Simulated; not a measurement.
**Geometry relaxation of Si8S (part 1 of 4)**

System: Si8S (slab, 9 atoms in the cell).
Method: DFT PBE, scalar-relativistic, plane waves, PAW, PAW set soft_1, spin-polarised.

The structure derives from a Materials Project entry. The input holds or restrains some coordinates. Forces given for the steps count only the free coordinates. Figures and captions count atoms from 1; the log counts them from 0 in places.

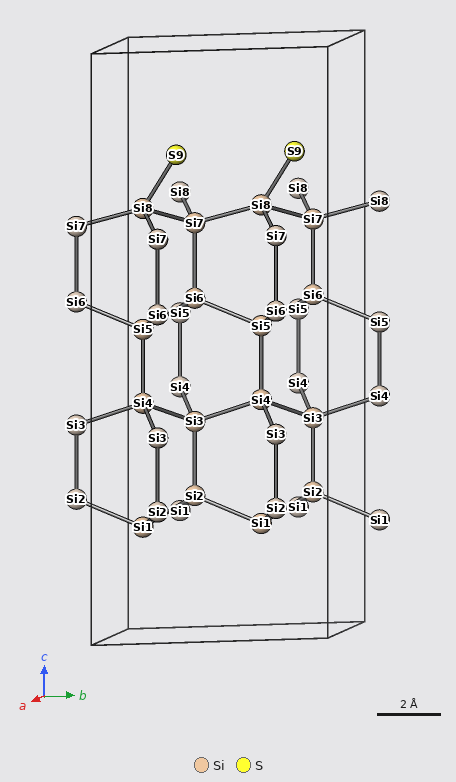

*The structure as given in the input (ball-and-stick view of the 1 × 2 repeat of the cell, with the vacuum cut short, seen slightly off an axis; neighbours outside the cell are drawn fainter; atoms are numbered from 1 in the order of the input). An atom can appear more than once, as a periodic image.*

Near neighbours in the periodic cell (some may lie outside the picture): Si has 3 Si at 2.36 Å; Si has 4 Si at 2.32 to 2.43 Å; Si has 1 S at 2.09 Å and 3 Si at 2.32 Å; S has 1 Si at 2.09 Å.

### Input file
```yaml
crystal:
  lattice:
    - [3.8510821778, 0.0, 0.0]
    - [-1.9255410889, 3.3351349981, 0.0]
    - [0.0, 0.0, 25.7458743948]
  atoms:
    - { symbol: Si, position: [0.6666666667, 0.3333333333, 0.155364698] }
    - { symbol: Si, position: [0.3333333333, 0.6666666667, 0.1864797875] }
    - { symbol: Si, position: [0.3333333333, 0.6666666667, 0.2789705447] }
    - { symbol: Si, position: [0.6666666667, 0.3333333333, 0.3100856343] }
    - { symbol: Si, position: [0.6666666667, 0.3333333333, 0.4023777094] }
    - { symbol: Si, position: [0.3333333333, 0.6666666667, 0.4328816174] }
    - { symbol: Si, position: [0.3333333333, 0.6666666667, 0.5270845181] }
    - { symbol: Si, position: [0.6666666667, 0.3333333333, 0.5533264933] }
    - { symbol: S, position: [0.8333333333, 0.6666666667, 0.6221921542], spin: 2.0 }
basis:
  ecutwfc: 420
kpoints:
  mp_grid: { grid: [9, 9, 1] }
hamiltonian:
  xc: pbe
  pseudopotentials: { kind: paw, paw: { folder: soft_1 } }
scf:
  occupations: { method: gaussian, width: 0.05 }
output:
  forces: true
  eigenvalues: true
  populations: true
magnetization:
  spin_polarized: true
relax:
  adjacent_minimum: "off"
  f_tol: 0.025
  max_steps: 16
  constraints: [{ sites: [0, 1, 2, 3, 4, 5, 6, 7] }, { sites: [8], fix: xy }]
efield:
  axis: 3
  dipole_correction: true
  ramp_width: 0.04
```

Hardware: 1 thread of Intel Xeon (Granite Rapids), 32 GiB of memory available, shared host.

Run as:
```bash
dft run input.yaml --threads 1 --pin off --max-ram 3072MiB --backend cpu --events-out ev --progress --plain --runs-dir out
```

### Log
```
Engine: dft, x86_64-unknown-linux-gnu
Pseudopotentials: kind: paw
Pseudopotential: Si, paw, valence charge 4, recommended cutoff 420 eV (normal), [file]
Pseudopotential: S, paw, valence charge 6, recommended cutoff 420 eV (normal), [file]
Functional definition: PBE
  parameter kappa = 0.804
  parameter beta = 0.06672455060314922
  exchange = pbe_x(kappa = kappa, mu = beta*pi^2/3)
  correlation = pbe_c(beta = beta)
Crystal: 9 atoms, lattice volume = 330.677 Å³
Basis set: ecut = 420 eV, 6447 PW (Γ), exchange–correlation on 54×54×360 points (8 copies of the dense FFT grid, shifted against one another)
Bands: 29, of which v1, the nominal top of the filled ones, is band 19 counted from 1 (18 counted from 0)
Symmetry: 2 space group operations
k-points: 25 of 81 (time reversal used)
Non-local potential: Si, projectors of the file, l = 0: 2, l = 1: 2, l = 2: 1
Non-local potential: S, projectors of the file, l = 0: 2, l = 1: 2, l = 2: 1
PAW form: soft (Blöchl's): semilocal exchange-correlation on the pseudo side does not see the compensation charge
PAW one-centre angular grid: Si, 110 points (default); XC on 64 Gauss nodes
PAW one-centre angular grid: S, 110 points (default); XC on 64 Gauss nodes
Initial density: superposition of atomic densities (neutral atoms: chi_scale 0, normalization atom)
Starting moments: Σ|m| = 2 μB on 1 of 9 sites
Initial wavefunctions: pseudopotential atomic-orbital guess
Functional: x = pbe(κ = 0.804, μ = 0.2195149727645171), c = pbe(β = 0.06672455060314922)
```

Time and hardware: the PBE relaxation behind this (9 atoms in its input) needed 3.2 min of wall time on one thread of Intel Xeon 6975P-C (Granite Rapids). The machine was shared, so the time is rough. The program was a development build.
